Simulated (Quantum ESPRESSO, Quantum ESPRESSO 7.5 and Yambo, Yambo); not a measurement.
# CdTe (F-43m): G0W0 with Yambo, start to end

Aim: the G0W0 gap of CdTe (F-43m) on PBE, step by step.

Main program and level: Quantum ESPRESSO 7.5 and Yambo 5.3.0; PBE and many-body steps on it, plane waves.

**What was measured.**

- Gap 1.48 ± 0.02 eV: direct optical gap from Tauc analysis, 1.5 h deposition; UV-vis diffuse reflectance; film (electrodeposited 1.5 h on FTO, Te-rich) (“Electrodeposition of CdTe Thin Films for Solar Energy Water Splitting”, 2020, pmc:7177234).

- Gap 1.592 eV: near-band-edge L1 bound-exciton energy extrapolated to 0 K (Varshni), slightly below the true gap; temperature-dependent photoluminescence; 0 K; bulk crystal (vertical Bridgman single crystal) (“Photoluminescence characteristics of Cd1-xMnxTe single crystals grown by the vertical Bridgman method”, 2012, pmc:3275455).

- Gap 1.32 ± 0.02 eV: direct optical gap from Tauc analysis, 2.5 h deposition; UV-vis diffuse reflectance; film (electrodeposited 2.5 h on FTO, nearly stoichiometric) (“Electrodeposition of CdTe Thin Films for Solar Energy Water Splitting”, 2020, pmc:7177234).

Report form: the programs' logs are mostly left out.

### 1. Starting point

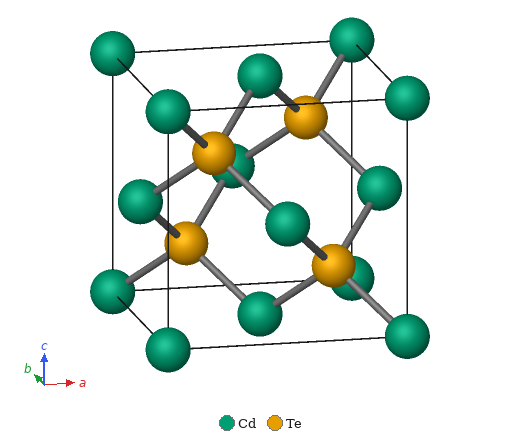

The cell as given, slightly off an axis (cadmium teal, tellurium orange). This picture shows the conventional cell, with its axes. Bonds to atoms that aren't drawn are left out. Some periodic images of atoms are drawn too.

The cell and positions come from the Crystallography Open Database and are kept as given unless a step says otherwise. Spin-orbit coupling is left out unless a step names it.

### 2. Ground state

This step: Quantum ESPRESSO 7.5; DFT, PBE, plane waves, norm-conserving pseudopotentials.

The ground-state density comes first.

Input file pw.in:

```
&control
  calculation = 'scf'
  prefix = 'x'
  outdir = 'o'
  pseudo_dir = 'pseudo'
/
&system
  ibrav = 0
  nat = 2
  ntyp = 2
  ecutwfc = 94.0
  nbnd = 27
  force_symmorphic = .true.
/
&electrons
  conv_thr = 1e-10
  electron_maxstep = 80
  mixing_beta = 0.5
/
ATOMIC_SPECIES
  Cd 112.41 Cd.upf
  Te 127.6 Te.upf
CELL_PARAMETERS angstrom
  0.0000000000 3.2400000000 3.2400000000
  3.2400000000 0.0000000000 3.2400000000
  3.2400000000 3.2400000000 0.0000000000
ATOMIC_POSITIONS crystal
  Cd 0.0000000000 0.0000000000 0.0000000000
  Te 0.2500000000 0.2500000000 0.2500000000
K_POINTS automatic
  6 6 6 0 0 0
```

On the command line:

```
OMP_NUM_THREADS=1 mpirun -n 4 pw.x -nk 4 -in pw.in > pw.out
```

The job ended after 18 s (4 MPI ranks of Arm Neoverse V1, shared host; peak memory 0.39 GiB).

This step gave:

- total energy: -12404.6757 eV
- gap: 0.7705 eV
- k of the valence top: 0, 0, 0
- k of the conduction bottom: 0, 0, 0
- least direct gap: 0.7705 eV

The gap is direct, at Γ.

### 3. Bands along the symmetry lines

Levels along a band path, at the cheap level, show where the edges lie and whether the meshes to come will hold them.

Input file pw.in:

```
&control
  calculation = 'bands'
  prefix = 'x'
  outdir = 'o'
  pseudo_dir = 'pseudo'
/
&system
  ibrav = 0
  nat = 2
  ntyp = 2
  ecutwfc = 94.0
  nbnd = 28
  force_symmorphic = .true.
/
&electrons
  conv_thr = 1e-9
  electron_maxstep = 80
  diago_full_acc = .true.
  diago_thr_init = 5e-6
/
ATOMIC_SPECIES
  Cd 112.41 Cd.upf
  Te 127.6 Te.upf
CELL_PARAMETERS angstrom
  0.0000000000 3.2400000000 3.2400000000
  3.2400000000 0.0000000000 3.2400000000
  3.2400000000 3.2400000000 0.0000000000
ATOMIC_POSITIONS crystal
  Cd 0.0000000000 0.0000000000 0.0000000000
  Te 0.2500000000 0.2500000000 0.2500000000
K_POINTS crystal
  50
  0.00000000 0.00000000 0.00000000 1
  -0.06250000 -0.06250000 0.00000000 1
  -0.12500000 -0.12500000 0.00000000 1
  -0.18750000 -0.18750000 0.00000000 1
  -0.25000000 -0.25000000 0.00000000 1
  -0.31250000 -0.31250000 0.00000000 1
  -0.37500000 -0.37500000 0.00000000 1
  -0.43750000 -0.43750000 0.00000000 1
  -0.50000000 -0.50000000 0.00000000 1
  -0.48437500 -0.48437500 0.03125000 1
  -0.46875000 -0.46875000 0.06250000 1
  -0.45312500 -0.45312500 0.09375000 1
  -0.43750000 -0.43750000 0.12500000 1
  -0.42187500 -0.42187500 0.15625000 1
  -0.40625000 -0.40625000 0.18750000 1
  -0.39062500 -0.39062500 0.21875000 1
  -0.37500000 -0.37500000 0.25000000 1
  -0.37500000 0.00000000 0.37500000 1
  -0.32812500 0.00000000 0.32812500 1
  -0.28125000 0.00000000 0.28125000 1
  -0.23437500 0.00000000 0.23437500 1
  -0.18750000 0.00000000 0.18750000 1
  -0.14062500 0.00000000 0.14062500 1
  -0.09375000 0.00000000 0.09375000 1
  -0.04687500 0.00000000 0.04687500 1
  0.00000000 0.00000000 0.00000000 1
  0.00000000 0.00000000 0.06250000 1
  0.00000000 0.00000000 0.12500000 1
  0.00000000 0.00000000 0.18750000 1
  0.00000000 0.00000000 0.25000000 1
  0.00000000 0.00000000 0.31250000 1
  0.00000000 0.00000000 0.37500000 1
  0.00000000 0.00000000 0.43750000 1
  0.00000000 0.00000000 0.50000000 1
  -0.06250000 -0.03125000 0.46875000 1
  -0.12500000 -0.06250000 0.43750000 1
  -0.18750000 -0.09375000 0.40625000 1
  -0.25000000 -0.12500000 0.37500000 1
  -0.31250000 -0.15625000 0.34375000 1
  -0.37500000 -0.18750000 0.31250000 1
  -0.43750000 -0.21875000 0.28125000 1
  -0.50000000 -0.25000000 0.25000000 1
  -0.50000000 -0.28125000 0.21875000 1
  -0.50000000 -0.31250000 0.18750000 1
  -0.50000000 -0.34375000 0.15625000 1
  -0.50000000 -0.37500000 0.12500000 1
  -0.50000000 -0.40625000 0.09375000 1
  -0.50000000 -0.43750000 0.06250000 1
  -0.50000000 -0.46875000 0.03125000 1
  -0.50000000 -0.50000000 0.00000000 1
```

Elapsed: 14 s, on 4 MPI ranks; peak memory 0.31 GiB; 57 s of CPU time.

Numbers from this step:

```
gap                        : 0.7705 eV
k of the valence top       : 0, 0, 0
k of the conduction bottom : 0, 0, 0
least direct gap           : 0.7705 eV
```

The gap is 0.770 eV, as in the run before at this level.

Electronic bands along the path, in eV, zero at the top of the highest filled band:

```csv
point,band 19,band 20,band 21,band 22,band 23,band 24,band 25,band 26
Γ,-8.02,0.00,0.00,0.00,0.77,4.62,4.62,4.62
X,-7.53,-4.30,-1.86,-1.86,2.62,2.68,8.83,9.15
U,-7.48,-4.20,-2.55,-1.54,2.91,4.53,7.36,7.48
jump to K,-7.48,-4.20,-2.55,-1.54,2.91,4.53,7.36,7.48
Γ,-8.02,0.00,0.00,0.00,0.77,4.62,4.62,4.62
L,-7.67,-4.42,-0.77,-0.77,1.82,5.21,5.21,7.07
W,-7.45,-4.18,-2.32,-2.19,4.26,4.69,5.57,6.32
X,-7.53,-4.30,-1.86,-1.86,2.62,2.68,8.83,9.15
```

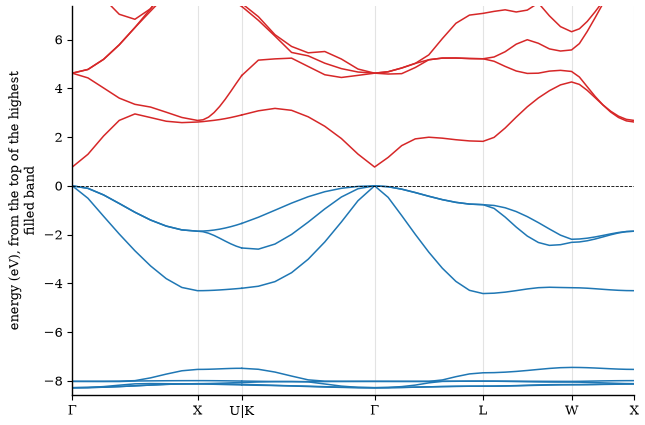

Electronic bands along the path; lines of filled and empty bands in two colours.

### 4. Empty states on the mesh, 4×4×4 mesh, 122 bands

The sums over transitions need many empty states on a uniform mesh; this step solves for them.

Input file pw.in:

```
&control
  calculation = 'nscf'
  prefix = 'x'
  outdir = 'o'
  pseudo_dir = 'pseudo'
/
&system
  ibrav = 0
  nat = 2
  ntyp = 2
  ecutwfc = 94.0
  nbnd = 122
  force_symmorphic = .true.
/
&electrons
  conv_thr = 1e-9
  electron_maxstep = 80
  diago_full_acc = .true.
  diago_thr_init = 5e-6
/
ATOMIC_SPECIES
  Cd 112.41 Cd.upf
  Te 127.6 Te.upf
CELL_PARAMETERS angstrom
  0.0000000000 3.2400000000 3.2400000000
  3.2400000000 0.0000000000 3.2400000000
  3.2400000000 3.2400000000 0.0000000000
ATOMIC_POSITIONS crystal
  Cd 0.0000000000 0.0000000000 0.0000000000
  Te 0.2500000000 0.2500000000 0.2500000000
K_POINTS automatic
  4 4 4 0 0 0
```

The job ended after 23 s (4 MPI ranks; peak memory 0.53 GiB).

Numbers from this step:

```
gap                                                           : 0.7705 eV
k of the valence top                                          : 0, 0, 0
k of the conduction bottom                                    : 0, 0, 0
least direct gap                                              : 0.7705 eV
k points computed                                             : 8
lowest point of the top converged band, above the valence top : 65.9721 eV
```

On this mesh the gap is 0.770 eV.

### 5. Conversion and set-up

This step: Yambo 5.3.0; conversion and set-up on PBE, plane waves, norm-conserving pseudopotentials.

The states are converted to the many-body program's format and the q mesh is built.

On the command line:

```
(cd o/x.save; p2y > p2y.log; mv SAVE ../..); yambo > setup.log
```

### 6. Screening and self-energy, 4×4×4 mesh, 122 bands, screening to 149.7 eV

G0W0 replaces the xc potential by the self-energy, built once from these orbitals. Only a window of levels is corrected, while the sums run over the empty bands that the input names.

This step: G0W0 on PBE, plane waves, norm-conserving pseudopotentials.

Input file gw1.in:

```
HF_and_locXC
gw0
dyson
ppa
em1d
rim_cut
RandQpts= 1000000
RandGvec= 1 RL
EXXRLvcs= 94 Ry
VXCRLvcs= 376 Ry
Chimod= "HARTREE"
% BndsRnXp
 1 | 122 |
%
NGsBlkXp= 11 Ry
% LongDrXp
 1 | 1 | 1 |
%
% GbndRnge
 1 | 122 |
%
DysSolver= "n"
ExtendOut
PPAPntXp= 27.21138 eV
% QPkrange
 1 | 1 | 21 | 24 |
%
```

On the command line:

```
OMP_NUM_THREADS=1 mpirun -n 4 yambo -F gw1.in -J gw1 -C gw1 > gw1.log
```

This step gave:

| Property | Result |
| --- | --- |
| G0W0 gap on the points computed | 1.533 eV |
| starting gap on the mesh | 0.7705 eV |
| k of the valence top | 0, 0, 0 |
| k of the conduction bottom | 0, 0, 0 |
| least direct G0W0 gap on the computed points | 1.533 eV |
| Z at the valence top | 0.7991 |
| Z at the conduction bottom | 0.8110 |

The gap on the mesh goes from 0.77 eV to 1.53 eV, a correction of +0.76 eV.

Limits: finite bands, cutoff and mesh; no spin-orbit coupling; coarse k mesh. v1 is the top filled band, c1 the lowest empty one. The levels before and after the correction (eV, zero at the valence-band top of each column):

```csv
,conduction bottom,valence top
Kohn-Sham,0.77,0.00
G0W0,1.53,0.00
```

```csv
,level,energy (eV)
Kohn-Sham,Γ v2-v1,0.000
Kohn-Sham,Γ c1,0.770
Kohn-Sham,Γ c2,4.620
G0W0,Γ v2-v1,0.000
G0W0,Γ c1,1.533
G0W0,Γ c2,5.277
```

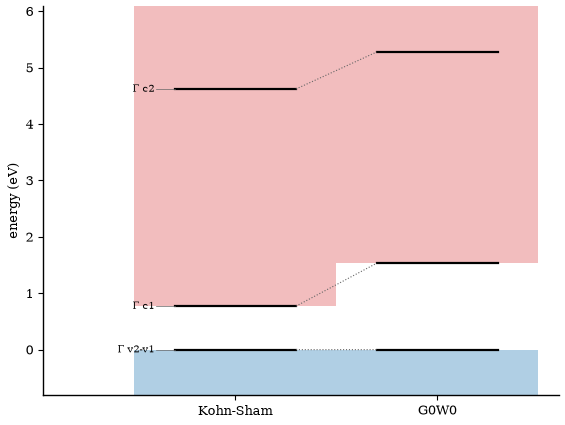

Levels before and after the correction. Shaded: valence and conduction bands.

### 7. Where the time went

Times are wall times on the hardware named with each run, good to a factor of about two.

```csv
step,time,memory (GiB)
ground state,18 s,0.39
bands along the symmetry lines,14 s,0.31
empty states on the mesh,23 s,0.53
```

### 8. Outcome

| Quantity | Value |
| --- | --- |
| PBE gap | 0.77 eV, direct |
| G0W0 gap on the mesh | 1.53 eV |
| GW settings | 4×4×4 mesh, 122 bands, screening to 149.7 eV, Godby-Needs plasmon pole |
| known limits | not at the basis limit; no spin-orbit coupling; coarse k mesh |

G0W0 moves the gap on the mesh from 0.77 eV to 1.53 eV (+0.76 eV), with Z of 0.80 and 0.81 at the edges. Only 1 of the mesh's irreducible points was corrected, so a valley elsewhere could overtake. The dearest step here is «screening and self-energy». Against experiment, by G0W0@PBE: the direct gap of 1.53 eV lies +0.05 eV from the measured 1.48 ± 0.02 eV (direct, 2020); the direct gap of 1.53 eV lies −0.06 eV from the measured 1.592 eV (exciton, 0 K, 2012); the direct gap of 1.53 eV lies +0.21 eV from the measured 1.32 ± 0.02 eV (direct, 2020). An exciton line or allowed optical edge lies below the quasiparticle gap by the binding energy; a forbidden edge can push the onset above it. The calculation has static nuclei and no excitons; a measured gap holds zero-point and thermal motion, which mostly lowers it. With atoms this heavy the missing spin-orbit coupling can matter too. Bands and cutoff are finite, so the gap is not at the basis limit. The miss can reach some tenths of an eV and take either sign; the mesh is an error of its own. In the G0W0 run levels were corrected at 1 k point alone, so a gap called «on the mesh» is the least over those, and an edge elsewhere would be missed. The 4×4×4 mesh is coarse for this cell, which bears on the long-range parts of exchange and screening.

[Paths, hosts, dates, memory and timing lines, banners, echoed tables and standing remarks are left out of the program output.]

[Logs are printed without paths, hosts, clocks, repeated set-up lines and the standing remarks that a program may print on its own settings, such as how far it seeks lower states.]

[Runs of the session that timed out or met a known fault of the program may be left out.]

[Hosts, paths, dates, database ids (printed as entryN), source tags and the programs' standing remarks are cut or masked in the printed files.]
